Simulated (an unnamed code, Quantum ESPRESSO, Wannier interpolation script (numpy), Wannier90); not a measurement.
# Spin Hall response of TiRh, part 2 of 3

How well does TiRh turn a charge current into a spin current?

Quantum ESPRESSO and Wannier90; PBE, plane waves, spinors with spin–orbit coupling; Wannier interpolation.

So far. Step 2 (Self-consistent run): The run, held to time reversal, converged; its Fermi energy lies at 18.54 eV on this program's zero. Step 6 (Another try): Every frozen state needs a function of its own, and at some k-point this window holds more states than there are functions. The top of the frozen window has to come down.

## (7) Wannier90

Level of this step: PBE plane-wave DFT on spinors with spin-orbit coupling, PseudoDojo norm-conserving fully relativistic potentials; Wannier functions (Wannier90).

The subspace is chosen for smoothness across the zone with the frozen states kept; with no localisation steps the functions are the projections of the trial orbitals on that subspace.

File w.win:

```
num_wann = 36
num_bands = 74
exclude_bands = 1-16
dis_win_max = 61.88
dis_froz_max = 21.54
dis_num_iter = 100
dis_conv_tol = 1e-7
dis_mix_ratio = 0.8
num_iter = 0
conv_tol = 1e-6
conv_window = 4
num_print_cycles = 50
guiding_centres = true
spinors = true
spn_formatted = true
write_u_matrices = true
begin projections
f=0.500000,0.500000,0.500000:s;p;d
f=0.000000,0.000000,0.000000:s;p;d
end projections
begin unit_cell_cart
ang
 3.11520200 0.00000000 0.00000000
 0.00000000 3.11520200 0.00000000
 0.00000000 0.00000000 3.11520200
end unit_cell_cart
begin atoms_frac
Ti 0.50000000 0.50000000 0.50000000
Rh 0.00000000 0.00000000 0.00000000
end atoms_frac
mp_grid = 5 5 5
begin kpoints
 0.0000000000 0.0000000000 0.0000000000
 0.0000000000 0.0000000000 0.2000000000
 0.0000000000 0.0000000000 0.4000000000
 ... (the rest of the uniform mesh)
end kpoints
```

On the command line:

```sh
$ OMP_NUM_THREADS=1 mpirun -n 2 wannier90.x w > wannier90.out
```

The program printed:

```text
[excerpt: banners, tables of k-points and intermediate centres left out]
                                    SYSTEM
                                    ------
                              Lattice Vectors (Ang)
                    a_1     3.115202   0.000000   0.000000
                    a_2     0.000000   3.115202   0.000000
                    a_3     0.000000   0.000000   3.115202
                   Unit Cell Volume:      30.23143  (Ang^3)
                        Reciprocal-Space Vectors (Ang^-1)
                    b_1     2.016943   0.000000   0.000000
                    b_2     0.000000   2.016943   0.000000
                    b_3     0.000000   0.000000   2.016943
 *----------------------------------------------------------------------------*
 |   Site       Fractional Coordinate          Cartesian Coordinate (Ang)     |
 +----------------------------------------------------------------------------+
 | ti   1   0.50000   0.50000   0.50000   |    1.55760   1.55760   1.55760    |
 | rh   1   0.00000   0.00000   0.00000   |    0.00000   0.00000   0.00000    |
 *----------------------------------------------------------------------------*
                                ------------
                                K-POINT GRID
                                ------------
             Grid size =  5 x  5 x  5      Total points =  125
 *---------------------------------- MAIN ------------------------------------*
 |  Number of Wannier Functions               :                36             |
 |  Number of Objective Wannier Functions     :                36             |
 |  Number of input Bloch states              :                74             |
[... cut ...]
  WF centre and spread    4  (  1.557601,  1.557601,  1.557601 )     1.99439733
  WF centre and spread    5  (  1.557601,  1.557601,  1.557601 )     1.99439766
  WF centre and spread    6  (  1.557601,  1.557601,  1.557601 )     1.99439766
  WF centre and spread    7  (  1.557601,  1.557601,  1.557601 )     1.99439767
  WF centre and spread    8  (  1.557601,  1.557601,  1.557601 )     1.99439767
  WF centre and spread    9  (  1.557601,  1.557601,  1.557601 )     0.82362564
  WF centre and spread   10  (  1.557601,  1.557601,  1.557601 )     0.82362564
  WF centre and spread   11  (  1.557601,  1.557601,  1.557601 )     0.73736322
  WF centre and spread   12  (  1.557601,  1.557601,  1.557601 )     0.73736322
  WF centre and spread   13  (  1.557601,  1.557601,  1.557601 )     0.73736322
  WF centre and spread   14  (  1.557601,  1.557601,  1.557601 )     0.73736322
  WF centre and spread   15  (  1.557601,  1.557601,  1.557601 )     0.82362564
  WF centre and spread   16  (  1.557601,  1.557601,  1.557601 )     0.82362564
  WF centre and spread   17  (  1.557601,  1.557601,  1.557601 )     0.73736322
  WF centre and spread   18  (  1.557601,  1.557601,  1.557601 )     0.73736322
  WF centre and spread   19  ( -0.000000, -0.000000,  0.000000 )     1.93273738
  WF centre and spread   20  (  0.000000,  0.000000, -0.000000 )     1.93273738
  WF centre and spread   21  (  0.000000,  0.000000, -0.000000 )     1.93214570
  WF centre and spread   22  (  0.000000, -0.000000,  0.000000 )     1.93214570
  WF centre and spread   23  (  0.000000, -0.000000, -0.000000 )     1.93214688
  WF centre and spread   24  ( -0.000000,  0.000000, -0.000000 )     1.93214688
  WF centre and spread   25  ( -0.000000, -0.000000,  0.000000 )     1.93214689
  WF centre and spread   26  (  0.000000, -0.000000, -0.000000 )     1.93214688
  WF centre and spread   27  ( -0.000000, -0.000000, -0.000000 )     0.79294896
  WF centre and spread   28  ( -0.000000, -0.000000, -0.000000 )     0.79294896
  WF centre and spread   29  (  0.000000,  0.000000,  0.000000 )     0.75650391
  WF centre and spread   30  ( -0.000000, -0.000000,  0.000000 )     0.75650391
  WF centre and spread   31  (  0.000000,  0.000000,  0.000000 )     0.75650391
  WF centre and spread   32  ( -0.000000, -0.000000, -0.000000 )     0.75650391
  WF centre and spread   33  ( -0.000000, -0.000000, -0.000000 )     0.79294897
  WF centre and spread   34  ( -0.000000,  0.000000,  0.000000 )     0.79294897
  WF centre and spread   35  (  0.000000,  0.000000, -0.000000 )     0.75650392
  WF centre and spread   36  (  0.000000,  0.000000, -0.000000 )     0.75650392
  Sum of centres and spreads ( 28.036818, 28.036818, 28.036818 )    46.91367333
         Spreads (Ang^2)       Omega I      =    27.190881125
        ================       Omega D      =     0.000052623
                               Omega OD     =    19.722739584
    Final Spread (Ang^2)       Omega Total  =    46.913673332
 Writing checkpoint file w.chk... done
 *---------------------------------------------------------------------------*
 |                               PLOTTING                                    |
 *---------------------------------------------------------------------------*
 *===========================================================================*
 *===========================================================================*
 All done: wannier90 exiting
```

This step gave:

* gauge-invariant spread: 27.19 Å²
* diagonal spread: 5.26e-5 Å²
* off-diagonal spread: 19.72 Å²
* total spread: 46.91 Å²

## (8) Check of the interpolation

Before any sum the model is held against the path.

File w.win:

```
(the same file with)
geninterp = true
```

On the command line:

```sh
$ OMP_NUM_THREADS=1 postw90.x w > geninterp.out
```

The program printed:

```text
[excerpt: banners, tables of k-points and intermediate centres left out]
                                    SYSTEM
                                    ------
                              Lattice Vectors (Ang)
                    a_1     3.115202   0.000000   0.000000
                    a_2     0.000000   3.115202   0.000000
                    a_3     0.000000   0.000000   3.115202
                   Unit Cell Volume:      30.23143  (Ang^3)
                        Reciprocal-Space Vectors (Ang^-1)
                    b_1     2.016943   0.000000   0.000000
                    b_2     0.000000   2.016943   0.000000
                    b_3     0.000000   0.000000   2.016943
 *----------------------------------------------------------------------------*
 |   Site       Fractional Coordinate          Cartesian Coordinate (Ang)     |
 +----------------------------------------------------------------------------+
 | ti   1   0.50000   0.50000   0.50000   |    1.55760   1.55760   1.55760    |
 | rh   1   0.00000   0.00000   0.00000   |    0.00000   0.00000   0.00000    |
 *----------------------------------------------------------------------------*
 *-------------------------------- POSTW90 -----------------------------------*
 |  Number of Wannier Functions               :                36             |
 |  Number of electrons per state             :                 1             |
 |  Scissor shift applied to conduction bands :             0.000             |
 |  Number of valence bands                   :       not defined             |
 |  Fermi energy (eV)                         :             0.000             |
 |  Output verbosity (1=low, 5=high)          :                 1             |
 |  Timing Level (1=low, 5=high)              :                 1             |
[... cut ...]
 |  Global interpolation k-points defined     :                 F             |
 *----------------------------------------------------------------------------*
 *----------------------------------------------------------------------------*
 *------------------------Generic Band Interpolation--------------------------*
 |  Compute Properties at given k-points      :                 T             |
 |  Calculate band gradients                  :                 F             |
 |  Write data into a single file             :                 T             |
 *----------------------------------------------------------------------------*
 *---------------------------------- K-MESH ----------------------------------*
 +----------------------------------------------------------------------------+
 |                    Distance to Nearest-Neighbour Shells                    |
 |                    ------------------------------------                    |
 |          Shell             Distance (Ang^-1)          Multiplicity         |
 |          -----             -----------------          ------------         |
 +----------------------------------------------------------------------------+
 | The b-vectors are chosen automatically                                     |
 | The following shells are used:                       1                     |
 +----------------------------------------------------------------------------+
 |                        Shell   # Nearest-Neighbours                        |
 |                        -----   --------------------                        |
 |                          1               6                                 |
 +----------------------------------------------------------------------------+
 | Completeness relation is fully satisfied [Eq. (B1), PRB 56, 12847 (1997)]  |
 +----------------------------------------------------------------------------+
 |                  b_k Vectors (Ang^-1) and Weights (Ang^2)                  |
 |                  ----------------------------------------                  |
 |            No.         b_k(x)      b_k(y)      b_k(z)        w_b           |
 |            ---        --------------------------------     --------        |
 +----------------------------------------------------------------------------+
 |                           b_k Directions (Ang^-1)                          |
 |                           -----------------------                          |
 |            No.           x           y           z                         |
 |            ---        --------------------------------                     |
 +----------------------------------------------------------------------------+
 Reading restart information from file w.chk :
 written on   at 21:22:44 ... done
 *---------------------------------------------------------------------------*
 |                      Generic Band Interpolation routines                  |
 *---------------------------------------------------------------------------*
 |                                All done.                                  |
 *---------------------------------------------------------------------------*
 *===========================================================================*
 *===========================================================================*
 All done: postw90 exiting
```

Wannier model against the run's bands. The electronic bands at the labelled points (eV, zero at the Fermi level; # counts the bands kept):

| point | #11 | #12 | #13 | #14 | #15 | #16 | #17 | #18 |
| --- | --- | --- | --- | --- | --- | --- | --- | --- |
| Γ | -2.25 | -2.25 | 0.75 | 0.75 | 0.75 | 0.75 | 2.38 | 2.38 |
| X | -1.74 | -1.74 | -1.12 | -1.12 | 0.24 | 0.24 | 0.30 | 0.30 |
| M | -0.09 | -0.09 | 0.57 | 0.57 | 0.76 | 0.76 | 1.16 | 1.16 |
| Γ | -2.25 | -2.25 | 0.75 | 0.75 | 0.75 | 0.75 | 2.38 | 2.38 |
| R | -1.77 | -1.77 | -0.84 | -0.84 | -0.84 | -0.84 | 2.39 | 2.39 |
| X | -1.74 | -1.74 | -1.12 | -1.12 | 0.24 | 0.24 | 0.30 | 0.30 |

The same for DFT:

| point | #11 | #12 | #13 | #14 | #15 | #16 | #17 | #18 |
| --- | --- | --- | --- | --- | --- | --- | --- | --- |
| Γ | -2.25 | -2.25 | 0.75 | 0.75 | 0.75 | 0.75 | 2.38 | 2.38 |
| X | -1.74 | -1.74 | -1.12 | -1.12 | 0.25 | 0.25 | 0.30 | 0.30 |
| M | -0.10 | -0.10 | 0.53 | 0.53 | 0.72 | 0.72 | 1.15 | 1.15 |
| Γ | -2.25 | -2.25 | 0.75 | 0.75 | 0.75 | 0.75 | 2.38 | 2.38 |
| R | -1.76 | -1.76 | -0.84 | -0.84 | -0.84 | -0.84 | 2.38 | 2.38 |
| X | -1.74 | -1.74 | -1.12 | -1.12 | 0.25 | 0.25 | 0.30 | 0.30 |

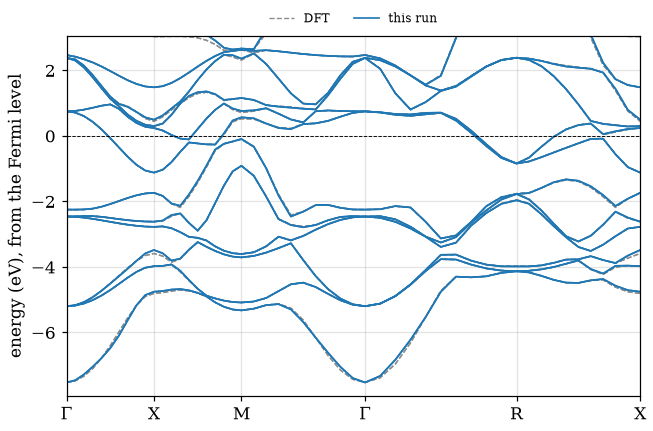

Electronic bands along the path; dashed: DFT.

Numbers from this step:

* miss along the path near the Fermi energy, r.m.s.: 0.0155 eV
* miss along the path near the Fermi energy, largest: 0.0525 eV

## (9) Berry-phase sums

The spin Berry curvature peaks sharply where spin–orbit coupling splits states near the Fermi energy, so the sum is repeated on finer meshes, and a temperature smooths the occupation step.

A script takes Wannier90's subspace and gauge as they are, with no iterations of its own, and reads the exact spin matrices. Pairs of states closer than 0.02 eV are damped in the spin and orbital sums (the key broadening serves the optics alone). Meshes are rounded to multiples of the Wannier mesh, and the results are averaged over the point group, which imposes its zeros and equalities. 

File berry.in:

```
seed = w
model = wannier90
reduce_mesh = true
fermi_energy = 18.54093
temperature = 300
threads = 2
electrons = 13
meshes = 25 25 25  55 55 55  80 80 80
outer_window = 10.81 61.88
frozen_window = 10.81 21.54
broadening = 0.1
```

On the command line:

```sh
$ python berry.py berry.in
```

The program printed:

```text
Wannier interpolation of Berry-phase quantities

 bands 74, functions 36, k-points 125 (5 5 5), neighbours 6
 states in the outer window: 68 to 72; frozen: 20 to 22
 subspace: Omega_I = 27.1909 A^2 [...]; least singular value of the projections 1.31e-01; [...]; share on the trial orbitals 0.9920
 total spread 46.9137 A^2
   n      centre (A)                     spread (A^2)
   1    1.5576    1.5576    1.5576     2.0297
   2    1.5576    1.5576    1.5576     2.0297
   3    1.5576    1.5576    1.5576     1.9944
   4    1.5576    1.5576    1.5576     1.9944
   5    1.5576    1.5576    1.5576     1.9944
   6    1.5576    1.5576    1.5576     1.9944
[...]
sums are averaged over 96 operations of the point group (48 with time reversal)
 Fermi level of the model for 13 electrons at 300 K: 18.5306 eV (-10 meV from the typed one)
 model ready after 7 s

 anomalous Hall conductivity at the Fermi level (S/cm)
   mesh            T = 0: yz          zx          xy    |  T: yz          zx          xy       seconds   points summed
   25   25   25          0.0         0.0         0.0  |         0.0         0.0         0.0      19.8     15625
   55   55   55          0.0         0.0         0.0  |         0.0         0.0         0.0       8.9      7000
   80   80   80          0.0         0.0         0.0  |         0.0         0.0         0.0      25.8     20625
 mesh 25 25 25: spin Hall z:xy x:yz y:zx     388.3     388.3     388.3; orbital    2030.3    2030.3    2030.3; Nernst   0.000   0.000   0.000
 mesh 55 55 55: spin Hall z:xy x:yz y:zx     378.0     378.0     378.0; orbital    2056.6    2056.6    2056.6; Nernst   0.000   0.000   0.000
 mesh 80 80 80: spin Hall z:xy x:yz y:zx     381.0     381.0     381.0; orbital    2058.2    2058.2    2058.2; Nernst   0.000   0.000   0.000
 largest part removed by the averaging on the shifted mesh 25 25 25 (noise of model and mesh): ahc 0, shc 29, ohc 211

 at the Fermi level, T = 300 K: states below 13.000, density of states 2.782 /eV a cell
[...]
plasma energies xx yy zz (eV):    5.880    5.880    5.880
[...]
spin Hall conductivity ((hbar/e) S/cm); rows current, columns field
   x         0.0        0.0        0.0
             0.0        0.0      381.0
             0.0     -381.0        0.0
   y         0.0        0.0     -381.0
             0.0        0.0        0.0
           381.0        0.0        0.0
   z         0.0      381.0        0.0
          -381.0        0.0        0.0
             0.0        0.0        0.0
 orbital (atom-centred) Hall conductivity ((hbar/e) S/cm); rows current, columns field
   x         0.0        0.0        0.0
             0.0        0.0     2058.2
             0.0    -2058.2        0.0
   y         0.0        0.0    -2058.2
             0.0        0.0        0.0
          2058.2        0.0        0.0
   z         0.0     2058.2        0.0
         -2058.2        0.0        0.0
             0.0        0.0        0.0
[...]
done after 62 s
```

The job ended after 62 s (2 threads; peak memory 0.59 GiB; 2 min of CPU time).

The model follows the run's bands within 1.5 eV of the Fermi energy to 16 meV r.m.s. and 52 meV at worst, inside the 50 and 400 meV that were set as limits.

On the meshes from coarse to fine the spin Hall component z:xy at 300 K reads 388, 378 and 381 (hbar/e) S/cm. The last step changes it by under 1 %, so at the Fermi energy the sum has settled for this model.

T = 300 K, mesh [80, 80, 80]. Spin Hall conductivity, z:xy = x:yz = y:zx against shift of the Fermi energy, zero at the neutral filling:

| shift of the Fermi energy (eV) | spin Hall conductivity, z:xy = x:yz = y:zx ((hbar/e) S/cm) |
| --- | --- |
| -1.50 | 40.1 |
| -1.25 | 34.7 |
| -1.00 | 54.3 |
| -0.75 | 35.5 |
| -0.50 | -12.6 |
| -0.25 | 400 |
| 0.00 | 381 |
| 0.25 | 339 |
| 0.50 | 75.3 |
| 0.75 | 284 |
| 1.00 | 230 |
| 1.25 | -42.5 |
| 1.50 | -67 |

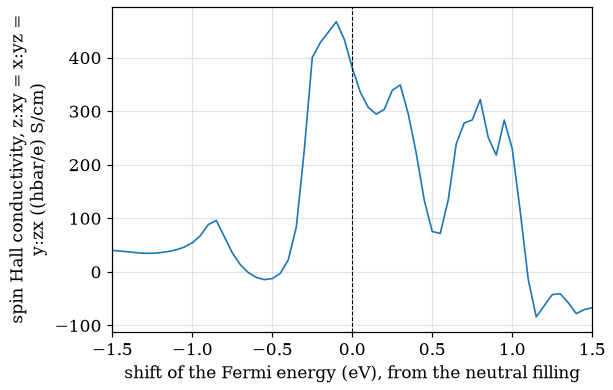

Spin Hall conductivity, z:xy = x:yz = y:zx, plotted against shift of the Fermi energy.

(Part 2 of 3 ends here.)

[Logs and program files are shortened in this print: banners, set-up blocks, solver, clock and traceback lines can be left out without a mark of their own.]

[Logs are printed without paths, hosts, clocks, repeated set-up lines and the standing remarks that a program may print on its own settings, such as how far it seeks lower states.]

[Hosts, paths, dates, database ids (printed as entryN), source tags and the programs' standing remarks are cut or masked in the printed files.]

[Where a cell is said to come from a database of computed structures, the database is the Materials Project.]

[Lattice constants of own cells that a recipe calls measured were typed without a cited source.]

[This study's Quantum ESPRESSO runs used version 7.5.]
